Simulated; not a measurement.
System: CaZrS3 (Pnma).

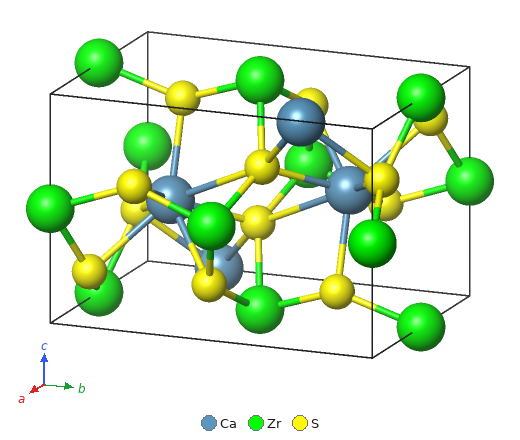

The structure (calcium blue, zirconium green, sulfur yellow). Some periodic images of atoms are drawn too.

The structure is orthorhombic, space group Pnma (No. 62). The conventional cell has a = 7.082 Å, b = 9.662 Å, c = 6.588 Å, α = 90.00°, β = 90.00°, γ = 90.00°. Nearest to Ca lie 8 S at 2.83 to 3.42 Å. Zr has 6 S at 2.56 to 2.58 Å nearest. Nearest to S lie 2 Zr at 2.56 to 2.58 Å and 3 Ca at 2.87 to 3.42 Å. S has 2 Zr at 2.56 Å and 2 Ca at 2.83 to 2.84 Å nearest. Farther neighbours and most contacts between anions are not listed.

```
Ca Zr S
1.0
     7.08233    0.00000    0.00000
     0.00000    9.66205    0.00000
     0.00000    0.00000    6.58770
Ca Zr S
4 4 12
Direct
  0.09278 0.25000 0.03339
  0.40722 0.75000 0.53339
  0.59278 0.25000 0.46661
  0.90722 0.75000 0.96661
  0.00000 0.00000 0.50000
  0.50000 0.00000 0.00000
  0.50000 0.50000 0.00000
  0.00000 0.50000 0.50000
  0.19057 0.56411 0.81661
  0.30943 0.43589 0.31661
  0.69057 0.93589 0.68339
  0.80943 0.06411 0.18338
  0.80943 0.43589 0.18338
  0.69057 0.56411 0.68339
  0.30943 0.06411 0.31661
  0.19057 0.93589 0.81661
  0.96551 0.25000 0.62542
  0.53449 0.75000 0.12542
  0.46551 0.25000 0.87458
  0.03449 0.75000 0.37458
```

The cell and positions are those that the Materials Project relaxed with its own functionals (PBE, PBE+U or r2SCAN), kept fixed. PAW set soft_2, made with PBE.

Gaps computed with an electronic-structure code without a self-energy: LDA 1.13 eV and LDA+SOC 1.11 eV. The mean ε∞ by LDA perturbation theory is 9.91.

Estimate the G0W0@LDA gap with 2×2×2 mesh, 873 empty bands, screening to 90 eV, default PAW files.

About 2.00 eV: on its mesh the run moves the gap from 1.09 eV by +0.91 eV. One-shot corrections scale roughly with one over ε∞, here 0.10. Bands and cutoff are finite, so the gap is not at the basis limit. The miss can reach some tenths of an eV and take either sign; the mesh is an error of its own. The 2×2×2 mesh is coarse for this cell (its supercell is 13 Å along the shortest edge). The RPA ε∞ on it, from the LDA start, is 11.56, 11.94 and 14.63; such meshes misread the long-range screening, most where the gap is narrow. The many-body steps are scalar-relativistic: spin-orbit coupling is not in them.

Wall times in the study that this comes from, which may hold more runs than are used here (CaZrS3, 20 atoms, cutoff 420 eV), all on 1 × NVIDIA GB200 (shared by up to 2 runs) with 24 threads of Arm Neoverse V2, shared host:

| run | level | k-mesh | empty bands | screening cutoff | frequencies | wall time |
| --- | --- | --- | --- | --- | --- | --- |
| SCF and bands | LDA | 4×4×4 | – | – | – | 3 s |
| G0W0 | LDA | 2×2×2 | 873 | 90 eV | contour deformation | 16 s |
| SCF and bands | LDA, spin-orbit | 4×4×4 | – | – | – | 4.5 s |
| dielectric response | LDA | 4×2×4 | – | – | – | 15 s |

[Paths, hosts, dates, memory and timing lines, banners, echoed tables and standing remarks are left out of the program output.]

[Logs are printed without paths, hosts, clocks, repeated set-up lines and the standing remarks that a program may print on its own settings, such as how far it seeks lower states.]

[Runs of the session that timed out or met a known fault of the program may be left out.]

[Cells called generated may have been cut or substituted from an entry of the Crystallography Open Database or the Materials Project.]

[Hosts, paths, dates, database ids (printed as entryN), source tags and the programs' standing remarks are cut or masked in the printed files.]
